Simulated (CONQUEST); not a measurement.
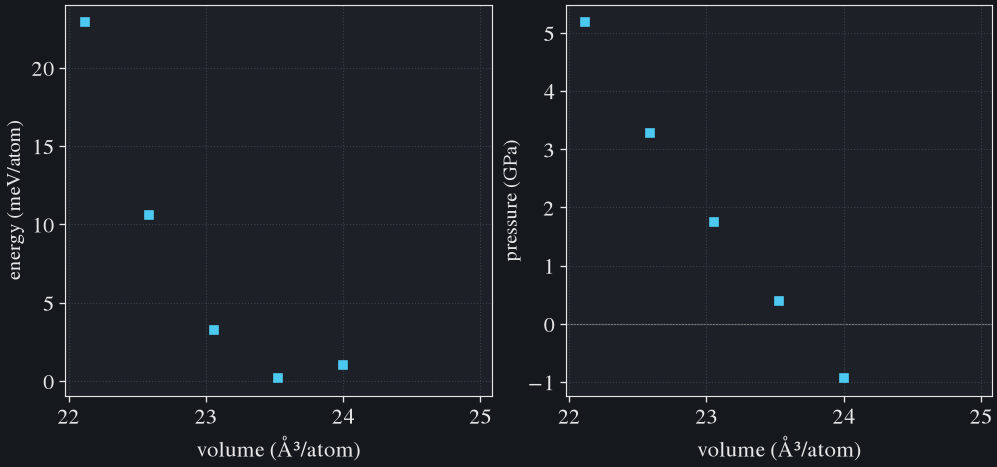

The plot gives the computed energy and pressure against volume for BaC₂, space group I4/mmm (No. 139).

Cell as given: a = 4.407 Å, b = 4.407 Å, c = 7.269 Å, α = 90.00°, β = 90.00°, γ = 90.00°; 6 atoms.

Calculation (CONQUEST 1.3): DFT in numerical atomic orbitals with pseudopotentials, no spin polarisation; energies at scaled volumes of the given cell, shape and fractions fixed, counted from the fit's minimum, third-order Birch-Murnaghan fit. Level: PBEsol.

k mesh 6×6×4; occupations Fermi–Dirac; smearing width 0.05 eV; potentials PseudoDojo NC PBEsol; program settings basis DZP, grid points 48,48,72.

The points at volume 24.47 Å³/atom and 24.94 Å³/atom are left out of the plot. What values does the calculation give there?

```json
{"volume (Å³/atom)": "24.47", "energy (meV/atom)": "5.49", "pressure (GPa)": "-2.14"}
{"volume (Å³/atom)": "24.94", "energy (meV/atom)": "13.49", "pressure (GPa)": "-3.28"}
```

Caveats: shape and atomic fractions are frozen while scaling, which makes layered, chain and framework solids too stiff.

Run time: the PBEsol equation of state behind this took 23 min of wall time on one thread of Intel Xeon Platinum 8488C (Sapphire Rapids). The host was shared with other jobs.
